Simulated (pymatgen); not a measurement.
# LiScMo₃O₈ seen with X-rays and with neutrons

LiScMo₃O₈ in the trigonal space group P3m1, with a = 6.189 Å and c = 4.812 Å (computed by DFT). The two patterns below are simulations from the same structure, for Cu Kα radiation (1.5418 Å) and neutrons of 1 Å (without magnetic scattering). The axis Q = 4π sin θ/λ doesn’t depend on the wavelength, so lines of the same planes stand at the same place.

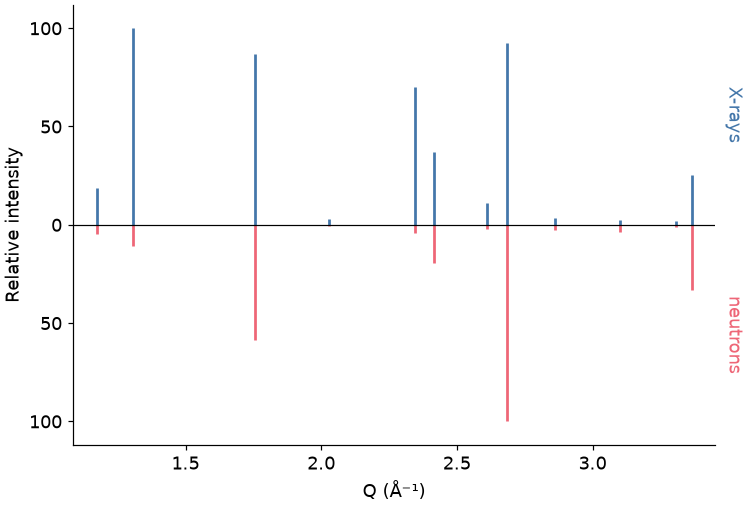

In the range that both cover, (001) (d = 4.812 Å) is the strongest line with X-rays and (021) (d = 2.341 Å) with neutrons. (001) goes from 100 % with X-rays to 11 % with neutrons. X-rays scatter from electrons, so Mo with 42 of them outweighs Li with 3, and the atoms' scattering falls off towards high Q. Neutrons scatter from nuclei, without such a fall-off, and with scattering lengths that have nothing to do with the number of electrons: 6.7 fm for Mo, 12.3 fm for Sc, 5.8 fm for O and −1.9 fm for Li. The negative sign of Li means a phase opposite to that of the other nuclei. Both patterns are scaled to their strongest line in the range shown; lines under about 0.5 % are missing.

Wall times of the underlying runs (pymatgen, LiScMo3O8), all on 1 thread of AMD EPYC 9R45 (Zen 5), shared host:

| run | wall time |
| --- | --- |
| X-ray powder pattern | 1.1 s |
| neutron powder pattern | 1.2 s |
